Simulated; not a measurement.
## Single-point calculation of PtS2

- system: PtS2 (P-3m1, 3 atoms in the cell)
- method: DFT, r2SCAN, PAW with the program's default frozen-core files, scalar-relativistic; levels and slopes on a fine mesh, no spin polarisation

The structure derives from an entry of the Crystallography Open Database. Figures and captions count atoms from 1; the log counts them from 0 in places.

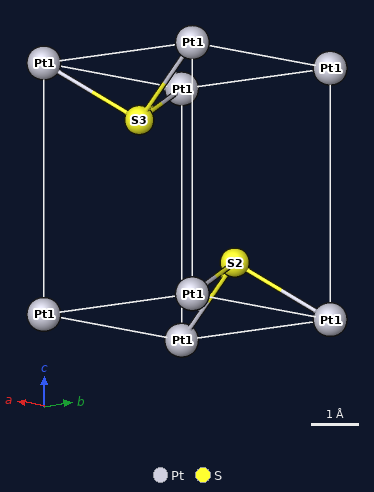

Fig. 1: The input geometry (ball-and-stick view of the cell of the calculation, seen at an oblique angle; atoms are numbered from 1 in the order of the input).

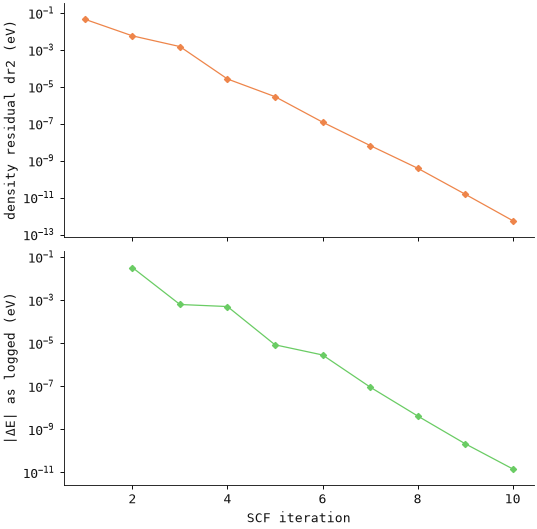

Fig. 2: Convergence of the self-consistent field: density residual dr2 and size of the energy change against the SCF iteration. The residual falls at every step.

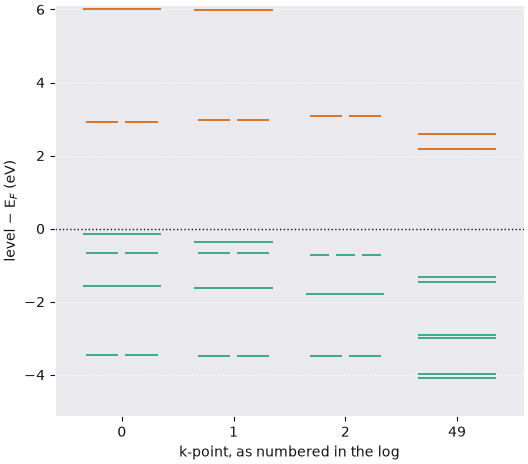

Fig. 3: Kohn–Sham levels near the Fermi level (dotted) at the few k-points that the log prints; levels within 0.02 eV of each other stand side by side. Among these points the highest filled and lowest empty levels are 2.32 eV apart; the gap on the full mesh, 1.31 eV, has an edge at a point that isn't printed.

The input and output of the run follow.

### Input
```yaml
crystal:
  lattice:
    - [3.54795399722, 0.0, 0.0]
    - [-1.77397699861, 3.07261829305, 0.0]
    - [0.0, 0.0, 5.60919009036]
  atoms:
    - { symbol: Pt, position: [0.0, 0.0, 0.0] }
    - { symbol: S, position: [0.333333333333, 0.666666666667, 0.219906125517] }
    - { symbol: S, position: [0.666666666667, 0.333333333333, 0.780093874483] }
kpoints:
  mp_grid: { grid: [8, 8, 6] }
scf:
  occupations: { method: fixed }
hamiltonian:
  xc: r2scan
  pseudopotentials: { kind: paw }
output:
  forces: true
  stress: true
  eigenvalues: true
  eigenstates:
    nscf_kmesh: { grid: [12, 12, 10] }
    de_dk: true
    e_range: [-9, 11.32770572358]
checkpoint:
  write: ck
  write_wavefunctions: false
```

Launch command:
```bash
dft run input.yaml --threads 1 --pin off --max-ram 3072MiB --backend cpu --events-out ev --progress --plain --runs-dir out
```

### What the program printed
```
Engine: dft, x86_64-unknown-linux-gnu
Pseudopotentials: kind: paw
Pseudopotential: Pt, paw, valence charge 18, recommended cutoff 500 eV (meta_gga), Pt.paw
Pseudopotential: S, paw, valence charge 6, recommended cutoff 500 eV (meta_gga), S.paw
Functional definition: r2SCAN
  parameter k0 = 0.174
  parameter k1 = 0.065
  parameter a1 = 4.9479
  exchange = r2scan_x(k0 = k0, k1 = k1, a1 = a1)
  correlation = r2scan_c
Crystal: 3 atoms, lattice volume = 61.149 Å³
Basis set: ecut = 500 eV, 1581 PW (Γ), exchange–correlation on 108×108×180 points (64 copies of the dense FFT grid, shifted against one another)
Bands: 19, of which v1, the nominal top of the filled ones, is band 15 counted from 1 (14 counted from 0)
Symmetry: 12 space group operations
Space group: P-3m1 (ITA 164), of the structure as read, at distance tolerance 3.9e-5 Å
k-points: 50 of 384
Non-local potential: Pt, projectors of the file, l = 0: 3, l = 1: 2, l = 2: 2, l = 3: 1
Non-local potential: S, projectors of the file, l = 0: 2, l = 1: 2, l = 2: 2
PAW form: soft (Blöchl's): semilocal exchange-correlation on the pseudo side does not see the compensation charge
PAW frozen core: Pt, regenerated for the run's functional (the file was generated under x = pbe(κ = 0.804, μ = 0.2195149727645171), c = pbe(β = 0.06672455060314922))
PAW frozen core: S, regenerated for the run's functional (the file was generated under x = pbe(κ = 0.804, μ = 0.2195149727645171), c = pbe(β = 0.06672455060314922))
PAW one-centre angular grid: Pt, 590 points (default); XC on 160 Gauss nodes
PAW one-centre angular grid: S, 302 points (default); XC on 160 Gauss nodes
Initial density: superposition of atomic densities (neutral atoms: chi_scale 0, normalization atom), corrected by the library's trained network
Initial wavefunctions: pseudopotential atomic-orbital guess
Functional: x = r2scan, c = r2scan; τ floored in thin density (d = 2e-4 eV/Å³)
SCF iter   1: F=—  HF=-14349.736734 eV  |F-HF|=—  |Δ(HF+E_count)|=         —  Δρ=8.55e-3  dr2=4.62e-2  dr2_τ=8.72e-2  ethr=1.77e-3  ⟨swp⟩=5.0  Hψ=4237  notcnv=0  defer=100
preconditioner: auto → Resta (q_TF=auto, 2.423 Å⁻¹)  ε∞=5.9  [insulator: Δε(μ)=1.229 eV  Ē_g=10.090 eV  n_scr=22 (ndim 8)  ℏωp=22.3 eV  f_vac=0.070  ε∞_Penn≈5.9]
SCF iter   2: F=—  HF=-14349.769257 eV  |F-HF|=—  |Δ(HF+E_count)|=   3.25e-2  Δρ=4.91e-3  dr2=5.83e-3  dr2_τ=2.91e-3  ethr=1.54e-4  ⟨swp⟩=2.3  Hψ=1936  notcnv=0  defer=100
SCF iter   3: F=—  HF=-14349.769883 eV  |F-HF|=—  |Δ(HF+E_count)|=   6.26e-4  Δρ=2.79e-3  dr2=1.53e-3  dr2_τ=1.05e-4  ethr=1.94e-5  ⟨swp⟩=2.4  Hψ=1196  notcnv=0  defer=100
SCF iter   4: F=—  HF=-14349.770386 eV  |F-HF|=—  |Δ(HF+E_count)|=   5.03e-4  Δρ=2.53e-4  dr2=2.68e-5  dr2_τ=2.48e-6  ethr=5.11e-6  ⟨swp⟩=3.0  Hψ=1600  notcnv=0  defer=100
SCF iter   5: F=—  HF=-14349.770394 eV  |F-HF|=—  |Δ(HF+E_count)|=   8.41e-6  Δρ=6.10e-5  dr2=2.96e-6  dr2_τ=2.41e-7  ethr=8.93e-8  ⟨swp⟩=2.5  Hψ=1647  notcnv=0  defer=19
SCF iter   6: F=—  HF=-14349.770397 eV  |F-HF|=—  |Δ(HF+E_count)|=   2.84e-6  Δρ=1.26e-5  dr2=1.23e-7  dr2_τ=5.56e-9  ethr=9.88e-9  ⟨swp⟩=2.9  Hψ=1489  notcnv=0  defer=1
SCF iter   7: F=—  HF=-14349.770397 eV  |F-HF|=—  |Δ(HF+E_count)|=   9.21e-8  Δρ=3.01e-6  dr2=6.65e-9  dr2_τ=3.39e-10  ethr=4.09e-10  ⟨swp⟩=2.0  Hψ=1432  notcnv=0  defer=1
SCF iter   8: F=—  HF=-14349.770397 eV  |F-HF|=—  |Δ(HF+E_count)|=   4.19e-9  Δρ=7.34e-7  dr2=3.92e-10  dr2_τ=1.69e-11  ethr=2.22e-11  ⟨swp⟩=2.0  Hψ=1498  notcnv=0  defer=1
SCF iter   9: F=—  HF=-14349.770397 eV  |F-HF|=—  |Δ(HF+E_count)|=  2.15e-10  Δρ=1.20e-7  dr2=1.53e-11  dr2_τ=1.15e-12  ethr=1.31e-12  ⟨swp⟩=2.0  Hψ=1456  notcnv=0  defer=1
SCF iter  10: F=-14349.770397 eV  HF=-14349.770397 eV  |F-HF|=5.46e-12  |Δ(HF+E_count)|=  1.46e-11  Δρ=3.09e-8  dr2=5.66e-13  dr2_τ=5.30e-14  ethr=1.00e-12  ⟨swp⟩=8.0  Hψ=5248  notcnv=0
SCF 1 converged in 10 iterations: F = -14349.770397 eV  dr2 = 5.66e-13
  greatest PAW one-centre occupation: 1.000 electrons in one spin orbital (limit 2), on the Pt atom at site 0 (counted from 0), in its partial waves of l = 0
NSCF: frozen V_eff on 162 k-points
SCF converged after 10 iterations
Free energy (F): -14349.770397 eV
Harris-Foulkes:  -14349.770397 eV  (|F-HF|=5.46e-12)
Internal energy: -14349.770397 eV  (E = F + TS)
E sigma→0 (E₀):  -14349.770397 eV
Fermi energy:    8.543667 eV
--- Per-component energies (eV) ---
  E_band       = -391.491014
  E_kinetic    = 848.875716
  E_local      = -3515.640275  (includes V_loc(G=0)·N_el)
  E_nonlocal   = 256.629501
  E_hartree    = 1410.460247
  E_xc         = -433.086166
  E_vxc        = -526.089341  (∫ρ·V_xc dr)
  E_paw        = -10697.868013  (= ΣΔE_a)
  E_vpaw       = -306.732092  (= ΣTr[D̂ρ^β])
  E_aug_tail   = 0.000160  (compensation charges beyond the density's cutoff)
  E_vtau       = 30.544855  (kinetic-family band-sum trace: ∫τ·v_τ [+ j·A + Jᵃ·Aᵃ] dr)
  E_ewald      = -2218.690539
  E_core_change = -0.451028  (= ΣΔE_core)
  E_smearing   = -0.000000  (= −TS)
  E_closure    = -0.000000  (closes the sum)
  Σ components = -14349.770397   (vs F -14349.770397, Δ=0.00e0)
--- Forces (eV/Å), atoms counted from 1 ---
  atom   1  Pt     0.00000000    -0.00000000     0.00000000
  atom   2  S     -0.00000000    -0.00000000     0.00060943
  atom   3  S     -0.00000000     0.00000000    -0.00060943
  max |Σ_I F_I| component: 4.63e-18 eV/Å
--- Stress (GPa, compression-positive) ---
        0.008544       0.000000       0.000000
        0.000000       0.008544      -0.000000
        0.000000       0.000000       0.021260
  P = ⅓ Tr σ = 0.0128 GPa (0.128 kbar)
--- Band table (eV; the first three rows and the last of 50) ---
  k-point 0: bands = ["-92.5271", "-46.1308", "-46.1308", "-46.0382", "-6.6210", "-4.0564", "2.2691", "2.3377", "2.3377", "5.0736", "5.0736", "6.9688", "7.8876", "7.8876", "8.4077", "11.4742", "11.4742", "14.5494", "14.7168"]
  k-point 1: bands = ["-92.5271", "-46.1308", "-46.1308", "-46.0382", "-6.5873", "-4.1397", "2.3398", "2.3398", "2.4393", "5.0719", "5.0719", "6.9233", "7.8653", "7.8653", "8.1888", "11.5275", "11.5275", "14.5394", "15.1439"]
  k-point 2: bands = ["-92.5271", "-46.1308", "-46.1308", "-46.0382", "-6.5144", "-4.3073", "2.3439", "2.3439", "2.8094", "5.0684", "5.0684", "6.7636", "7.8161", "7.8218", "7.8218", "11.6356", "11.6356", "14.7092", "15.8864"]
  k-point 49: bands = ["-92.5266", "-46.1503", "-46.1441", "-46.0347", "-4.6323", "-4.5062", "2.1759", "2.7286", "3.2654", "4.4619", "4.5623", "5.5626", "5.6406", "7.0886", "7.2342", "10.7268", "11.1430", "15.7313", "16.5457"]
--- Fermi surface from the table of eigenstates not read: on its mesh, or on one of the eight of every second point, the electrons fill whole bands (an insulator's do; a metal wants a denser output.eigenstates.nscf_kmesh) ---
```

### Summary

- outcome: converged
- space group (tolerance 0.01 Å): P-3m1 (164)
- electrons treated: 30
- free energy: −14349.7704 eV
- Fermi energy: 8.544 eV
- gap on the k-point mesh: 1.31 eV
- pressure: 0.01 GPa
- largest force (length of the vector): 0.001 eV/Å
- hardware: 1 thread of Intel Xeon (Granite Rapids), 64 GiB of memory available, shared host
- wall time: 17 s
- peak memory: 0.51 GiB

### Remarks

Spin–orbit coupling is left out, which matters for Pt.
